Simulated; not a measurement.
# The vacancy V_N in GaN (P6_3mc) at charge 0, part 2 of 2

How does the lattice of GaN (P6_3mc) respond to V_N at charge 0, and which states lie at the filling edge? The model is a cell of 72 host atoms with 1 N taken out.

Plane-wave PAW DFT, r2SCAN; relaxation and single points of a defect supercell.

So far: Set-up; Relaxing the atoms, r2SCAN.

**3. Levels and charges at this geometry**

Level of this step: plane-wave PAW DFT, r2SCAN; single point of a neutral defect supercell on the structure relaxed with r2SCAN; PAW set soft_1.

The relaxed structure is kept and the sampling changed to a 2×2×2 shifted mesh. This run also reports how far each state near the gap is spread, and the spin density at the nuclei.

The sampling is now a 2×2×2 shifted mesh.

q0_M1.point/input.yaml reads:

```yaml
crystal:
  checkpoint: "../q0_M1.relax.run"
  host: checkpoint
basis:
  ecutwfc: 500
  xc_grid: 2
hamiltonian:
  xc: r2scan
  pseudopotentials: { kind: paw, paw: { folder: soft_1 } }
kpoints:
  mp_grid: { grid: [2, 2, 2], shift: [0.5, 0.5, 0.5] }
magnetization:
  spin_polarized: true
  initial_magnetization: 1
  spin_locking: { lock_magnetization: hard }
scf:
  occupations: { method: fermi_dirac, width: 0.01 }
  max_iter: 100
output:
  forces: true
  eigenvalues: true
  charged_corrections:
    epsilon: [5.83, 5.83, 6.02]
    static_epsilon: [10.1, 10.1, 11.19]
    defect_position: [0.555556, 0.444444, 0.437947]
  eigenstates: { localisation: true }
  populations: true
  efg: {}
checkpoint:
  read: "../q0_M1.relax.run"
  write: "../q0_M1.point.run"
  compress: false
  write_wavefunctions: false
  write_every: 100000
```

Started as:

```console
dft run input.yaml --threads 8 --pin off --max-ram 15073MiB --backend cpu --events-out ev --progress --plain --runs-dir out
```

Numbers of over 12 decimals in the logs are rounded to 6 here.

The program printed:

```text
[...]
crystal.checkpoint: the structure is that of <dir>, a `relax` run, at its step 8: its result, under r2scan at a charge of 0 e; 71 atoms read, 0 with a starting moment; crystal.structure_sha256 for this input is
[...]
Crystal: 71 atoms, lattice volume = 818.845 Å³
Basis set: ecut = 500 eV, 20899 PW (Γ), exchange–correlation on 144×144×160 points (8 copies of the dense FFT grid, shifted against one another)
Bands: 393, of which v1, the nominal top of the filled ones, is band 322 counted from 1 (321 counted from 0)
Symmetry: 1 space group operations
[...]
k-points: 4 of 8 (time reversal used)
[...]
Stability of the state it starts from, as read at its close in the collinear treatment: not read, because the mixer in use, unlike msr1, does not test its closes by its own steps (another_mixer); its run was given moments
Starting moments: Σ|m| = 1 μB on 71 of 71 sites; this step starts from the density that it was given
[...]
SCF iter  11: F=-149960.954787 eV  HF=-149960.954787 eV  |F-HF|=7.13e-9  |Δ(HF+E_count)|=   3.26e-9  Δρ=1.11e-6 (↑1.10e-6 ↓1.11e-6)  dr2=1.99e-8  dr2_τ=1.46e-10  dr2_m=2.78e-10  M=1.000 μB ∫|m|=1.174 μB  ethr=8.88e-12  ⟨swp⟩=3.0  Hψ=8038  notcnv=0
SCF 1 converged in 11 iterations: F = -149960.954787 eV  dr2 = 1.99e-8
[...]
this state was not tested for a lower state beside it, because the mixer in use, unlike msr1, does not test its closes by its own steps (another_mixer; see scf.mixing.algorithm and scf.lower_state_search)
SCF converged after 11 iterations
Magnetization: 1.0000 μB (322.0000 up, 321.0000 down)
Absolute magnetization: 1.1662 μB (∫|ρ↑−ρ↓|, with the PAW one-centre terms)
[...]
Per-site moments (μB) at R_I (Å): [(-0.000635846, 0.801339), (-3.206651911625922e-5, 0.801587), (0.028227, 0.798233), [... 68 left out ...]
Free energy (F): -149960.954787 eV
[...]
Internal energy: -149960.954787 eV  (E = F + TS)
E sigma→0 (E₀):  -149960.954787 eV
Fermi energy:    11.951095 (↑ 12.023385, ↓ 10.721023) eV
[...]
--- Forces (eV/Å), atoms counted from 1 ---
  atom   1  Ga     0.02647921     0.02180950    -0.13407680
  atom   2  Ga    -0.06302312     0.05311665     0.05128004
  [... 8 atoms left out ...]
  atom  11  N      0.01043715    -0.02663563    -0.02426057
  [... 14 atoms left out ...]
  atom  26  Ga     0.11961618     0.01409161     0.03564984
  atom  27  N     -0.00037635    -0.02453925    -0.00064310
  [... 4 atoms left out ...]
  atom  32  N     -0.00276122    -0.01493418    -0.02362204
  atom  33  Ga     0.10908147    -0.04101847    -0.03442100
  atom  34  Ga    -0.01135045     0.01091606     0.14364111
  atom  35  N     -0.02593848     0.01639268     0.00401068
  [... 21 atoms left out ...]
  atom  57  Ga     0.03191803    -0.09147701     0.06738718
  atom  58  N     -0.01020689     0.02310271     0.02344481
  atom  59  N      0.03008147     0.06995021    -0.06046209
  [... 12 atoms left out ...]
  max |Σ_I F_I| component: 4.84e-3 eV/Å
--- PAW observables at the nuclei: V_zz in 10²¹ V/m², potentials from the cell's mean, atoms counted from 1 ---
  [... 20 lines on atoms farther from the defect left out ...]
  atom  11  N  V_zz =    +1.510062   η = 0.1115   by run symmetry: allowed
            electrostatic potential = -517.658403 V   contact ρ = 1412.675821 e/Å³   contact ρ_s (e/Å³): all electrons -0.017282, valence -0.021288
  [... 28 lines on atoms farther from the defect left out ...]
  atom  26  Ga V_zz =    +5.911999   η = 0.5837   by run symmetry: allowed
[...]
atom  27  N  V_zz =    +0.788319   η = 0.6241   by run symmetry: allowed
[...]
atom  32  N  V_zz =    +1.344088   η = 0.1374   by run symmetry: allowed
[...]
atom  33  Ga V_zz =    +6.417156   η = 0.6362   by run symmetry: allowed
[...]
atom  34  Ga V_zz =    +6.641951   η = 0.3952   by run symmetry: allowed
[...]
atom  35  N  V_zz =    +1.237483   η = 0.3283   by run symmetry: allowed
[...]
atom  57  Ga V_zz =    +6.421478   η = 0.5201   by run symmetry: allowed
[...]
atom  58  N  V_zz =    +1.505317   η = 0.1776   by run symmetry: allowed
[...]
atom  59  N  V_zz =    +1.239259   η = 0.2959   by run symmetry: allowed
[...]
--- Band table (eV; the first three rows and the last of 8) ---
[...]
[... further k-points left out ...]
--- Löwdin populations: 71 sites ---
  site symbol       q [e]    m [muB]
     0     Ga     12.1480    -0.0037
     1     Ga     12.1529     0.0010
  [... 8 atoms left out ...]
    10      N      5.8006    -0.0041
  [... 14 atoms left out ...]
    25     Ga     12.3793     0.1200
    26      N      5.8089     0.0310
  [... 4 atoms left out ...]
    31      N      5.8002    -0.0057
    32     Ga     12.3851     0.1675
    33     Ga     12.3789     0.1228
    34      N      5.8034     0.0059
  [... 21 atoms left out ...]
    56     Ga     12.3845     0.1742
    57      N      5.7998    -0.0038
    58      N      5.8016     0.0036
  [... 12 atoms left out ...]
  spilling = 0.001733 (of n_electrons = 643.000000)
```

The job ended after 3.4 min (8 threads of Arm Neoverse V2, shared host; peak memory 11 GiB).

Reading the cycles: dr2 is the Hartree energy of the density residual (eV), the measure of convergence; HF is the Harris–Foulkes estimate of the energy, which meets the free energy F at convergence.

Under r2SCAN at a 2×2×2 shifted mesh the largest force component on this structure is 0.14 eV/Å, so it isn't at rest in these settings.

States next to the filling edge at the first k-point, on the run's own zero (eigenstates.tsv). The participation number counts the atoms that a state is spread over, of 71; bands count from 0.

| spin | band | energy (eV) | occupation | participation | largest share on | share |
| --- | --- | --- | --- | --- | --- | --- |
| down | 315 | 8.707 | 1.00 | 41.7 | N38 | 0.05 |
| down | 316 | 8.728 | 1.00 | 44.1 | N31 | 0.04 |
| down | 317 | 8.794 | 1.00 | 41.3 | N16 | 0.04 |
| down | 318 | 8.964 | 1.00 | 44.8 | N54 | 0.04 |
| down | 319 | 9.015 | 1.00 | 45.6 | N54 | 0.03 |
| down | 320 | 9.161 | 1.00 | 22.1 | Ga26 | 0.09 |
| down | 321 | 12.229 | 0.00 | 12.7 | Ga57 | 0.18 |
| down | 322 | 12.738 | 0.00 | 12.7 | Ga34 | 0.20 |
| down | 323 | 12.805 | 0.00 | 13.9 | Ga26 | 0.15 |
| down | 324 | 13.521 | 0.00 | 65.6 | Ga57 | 0.04 |
| down | 325 | 14.185 | 0.00 | 60.3 | Ga14 | 0.03 |
| up | 316 | 8.712 | 1.00 | 45.2 | N31 | 0.04 |
| up | 317 | 8.783 | 1.00 | 41.5 | N43 | 0.04 |
| up | 318 | 8.931 | 1.00 | 45.3 | N66 | 0.05 |
| up | 319 | 8.986 | 1.00 | 48.7 | N28 | 0.03 |
| up | 320 | 9.053 | 1.00 | 42.8 | Ga26 | 0.05 |
| up | 321 | 11.392 | 1.00 | 11.8 | Ga57 | 0.17 |
| up | 322 | 12.576 | 0.00 | 13.6 | Ga34 | 0.17 |
| up | 323 | 12.696 | 0.00 | 13.8 | Ga26 | 0.16 |
| up | 324 | 13.455 | 0.00 | 67.5 | Ga57 | 0.02 |
| up | 325 | 14.164 | 0.00 | 60.8 | Ga14 | 0.03 |
| up | 326 | 14.256 | 0.00 | 61.3 | N38 | 0.03 |

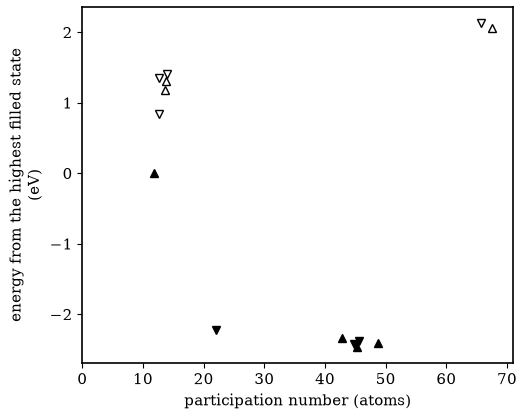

States next to the filling edge at the first k-point: energy against spread. Filled marks are occupied, open marks empty; triangles up and down are the spins.

Under r2SCAN at the first k-point of a 2×2×2 shifted mesh, the highest filled state is spin up, spread over 12 of 71 atoms, and the lowest empty one, 0.84 eV above it, is spin down, spread over 13 of 71 atoms.

Löwdin populations of the atoms near the centre, and their excess over far atoms of the same element, which can also hold differences between inequivalent host sites (the log counts sites from 0):

| atom | distance from the centre (Å) | electrons | excess |
| --- | --- | --- | --- |
| Ga26 | 1.86 | 12.379 | 0.228 |
| Ga34 | 1.87 | 12.379 | 0.228 |
| Ga33 | 1.88 | 12.385 | 0.234 |
| Ga57 | 1.90 | 12.384 | 0.234 |
| N59 | 3.10 | 5.802 | -0.017 |
| N32 | 3.10 | 5.800 | -0.018 |
| N58 | 3.12 | 5.800 | -0.019 |
| N35 | 3.13 | 5.803 | -0.015 |

The largest moments in the atoms' spheres: N28 0.06, N63 0.04, N66 0.04, Ga57 0.03, N42 0.03, Ga33 0.03 μB.

Isotropic hyperfine couplings from the contact spin densities (Fermi contact term with core polarisation, no dipolar part), the largest:

| atom | isotope | distance from the centre (Å) | contact spin density (e/Å³) | A (MHz) |
| --- | --- | --- | --- | --- |
| Ga57 | 69Ga | 1.90 | 6.05 | 965.1 |
| Ga33 | 69Ga | 1.88 | 5.83 | 929.1 |
| Ga26 | 69Ga | 1.86 | 4.15 | 661.3 |
| Ga34 | 69Ga | 1.87 | 3.89 | 620.3 |
| Ga18 | 69Ga | 4.90 | 0.693 | 110.5 |
| Ga30 | 69Ga | 4.93 | 0.511 | 81.5 |
| Ga41 | 69Ga | 4.90 | 0.498 | 79.5 |
| Ga13 | 69Ga | 4.54 | 0.243 | 38.7 |
| Ga60 | 69Ga | 4.55 | 0.220 | 35.0 |
| N28 | 14N | 3.25 | 0.711 | 34.0 |

From the caveats of place-levels on the r2SCAN run of this state at a 2×2×2 shifted mesh, each cut to its opening words:

- charge 0 (1 μB): its displacements don't fall off away from the defect: farther atoms stand 0.017 Å off the host's places
- charge 0 (1 μB): flagged: stability check not made

**4. What came out**

| Quantity | Value |
| --- | --- |
| charge | 0 |
| total moment | 1.00 μB, locked in the input |
| energy gained in the first finished relaxation of this state as set up | 1.88 eV, from the randomly displaced start |
| largest displacement from the ideal sites | 0.14 Å |
| atoms nearest to the centre | Ga 1.86, Ga 1.87, Ga 1.88, Ga 1.90, N 3.10, N 3.10, N 3.12, N 3.13, N 3.13 Å |
| highest filled state at the first k-point | spin up, spread over 12 of 71 atoms |
| lowest empty state at the first k-point | 0.84 eV above it, spin down, spread over 13 of 71 atoms |
| largest contact hyperfine coupling | 965 MHz (69Ga, Ga57) |

In words: At charge 0 the cell relaxes by 1.88 eV from its start (a figure that depends in part on that start) in its first finished relaxation; after the last one (r2SCAN) atoms stand up to 0.14 Å from the ideal sites; at the first k-point the highest filled state is spread over 12 of 71 atoms and the lowest empty one lies 0.84 eV above it. place-levels (r2SCAN) holds charge 0 at 1 μB, and puts (+1/0) at 2.45 eV and (0/−1) at 2.67 eV above the valence top, with a gap of 2.35 eV. The energy fell by 1.880 eV from the randomly displaced start; against the sites as typed, Ga26 ends farthest off, by 0.14 Å, once the mean shift is taken out. Keep in mind: r2SCAN makes the gap too small and tends to spread out bound carriers; force components of up to 0.14 eV/Å remain in a run at the final settings.

[Logs are printed without paths, hosts, clocks, repeated set-up lines and the standing remarks that a program may print on its own settings, such as how far it seeks lower states.]

[Hosts, paths, dates, database ids (printed as entryN), source tags and the programs' standing remarks are cut or masked in the printed files.]

[A defect's name tells the site on which it was built; relaxed atoms can leave that site.]

[For some hosts the program warned that the k-mesh of the response run may be too coarse for force constants and the static dielectric constant; such warnings are not shown here.]
